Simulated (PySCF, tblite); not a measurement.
# C2F4O: geometry, infrared bands, NMR shifts and spin-spin couplings

Wanted: the infrared bands, NMR shifts and spin-spin couplings of C2F4O (`O=C(F)C(F)(F)F`), by calculation.

The runs use tblite 0.8.0 and PySCF 2.14.0, with density-fitted response routines of our own; the level of theory stands in each step. All values are computed, except where a source is named. Atoms are numbered from 0 throughout.

### Step 1. The starting structure

7 atoms, charge 0, multiplicity 1; geometry from: force field or distance geometry start.

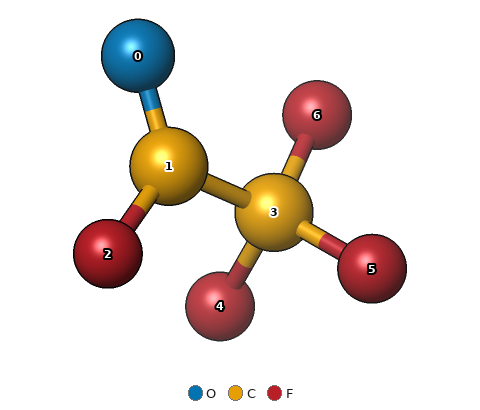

The starting geometry (oxygen blue, carbon amber, fluorine red), atoms numbered.

### Step 2. Geometry optimisation with GFN2-xTB

The job: settings as JSON, then the geometry in Å.

```
{"job": {"kind": "relax", "xc": "GFN2-xTB", "basis": "xTB"}, "charge": 0, "multiplicity": 1}
O      1.136600     1.232600    -0.724200
C      0.810900     0.159700    -0.271400
F      1.714200    -0.870500    -0.080700
C     -0.596200    -0.072500     0.124200
F     -0.556300    -0.373500     1.498200
F     -1.177300    -1.157000    -0.529900
F     -1.328600     1.086000    -0.043300
```

The run is started by

```
> OMP_NUM_THREADS=1 python probes_run.py task.json out
```

One launch serves the whole session: the jobs run in the order shown.

**Question.** This job is followed by: GFN2-xTB harmonic vibrations, gas phase; GIAO PBE0/pcSseg-1 NMR shielding, non-relativistic, gas phase; B3LYP/pcJ-1 indirect spin-spin coupling, non-relativistic, gas phase. Predict these results of the whole session: strongest single infrared mode (GFN2-xTB); zero-point energy (GFN2-xTB); ¹³C shifts against TMS (PBE0/pcSseg-1); ¹⁷O shifts against H2O (PBE0/pcSseg-1); ¹⁹F shifts against CFCl3 (PBE0/pcSseg-1, means over atoms taken as alike); surface potential, least and greatest; largest coupling of the table (B3LYP/pcJ-1).

**Answer**, as computed:

| quantity | value |
| --- | --- |
| strongest single infrared mode (GFN2-xTB) | 1903 cm⁻¹, 344 km/mol |
| zero-point energy (GFN2-xTB) | 15.0 kcal/mol |
| ¹³C shifts against TMS (PBE0/pcSseg-1) | 156.4, 123.3 ppm |
| ¹⁷O shifts against H2O (PBE0/pcSseg-1) | 459.8 ppm |
| ¹⁹F shifts against CFCl3 (PBE0/pcSseg-1, means over atoms taken as alike) | 26.0, -86.5 ppm |
| measured, and computed on the same scale | F4 δ -76.0, -86.5; F2 δ 15.0, 26.0 ppm |
| surface potential, least and greatest | -0.77 V and 2.12 V |
| largest coupling of the table (B3LYP/pcJ-1) | ¹J(C,F) C1–F2, -455.3 Hz |

What this shows: The optimisation took 18 steps and gained 0.508 eV; among the close pairs (by a distance rule), C1–C3 changed most, from 1.480 to 1.556 Å. All 15 modes are real, so the xTB geometry is a minimum. The strongest single mode, at 1903 cm⁻¹, moves mainly C1 and O0. Unscaled tight-binding wavenumbers are off by several per cent, some by more. Its intensities can rank the bands wrongly. At PBE0/pcSseg-1: Shielding is most anisotropic at O0 (span 662 ppm, paramagnetic term -522 ppm). Against the measured ¹⁹F shifts the unscaled results are off by 10.8 ppm on average (signed mean +0.2, 2 signals). Vibration, temperature and solvent are missing from the calculation, so part of the miss against the measured shifts is not the functional's. At PBE0/pcSseg-1, counted by nearest atom on the grid, the HOMO lies on O0 66 %; F2 10 %, the LUMO on C1 46 %; O0 30 %. Of the pairs tabulated at B3LYP/pcJ-1, C1–F2 couples most strongly (-455.3 Hz; Fermi contact -403.6 Hz). Density functionals describe couplings to fluorine poorly, F–F couplings above all, so those rows are rough.

**Sources of the measured values.**

From Wikipedia, Fluorine-19 nuclear magnetic resonance spectroscopy: ¹⁹F shift of F4, F5, F6 against CFCl3 (phase not stated) -76 ppm.

From E. Pretsch, P. Bühlmann, M. Badertscher, Structure Determination of Organic Compounds, 4th ed., Springer 2009, for a solution: ¹⁹F shift of F2 against CFCl3 15 ppm.

Wall times with 7 atoms in the input, where recorded: PBE0/pcSseg-1 NMR shielding, 13 s; B3LYP/pcJ-1 indirect spin-spin coupling, 28 s. They ran on one thread (processor not recorded). The times give a sense of scale, and aren't a controlled comparison.
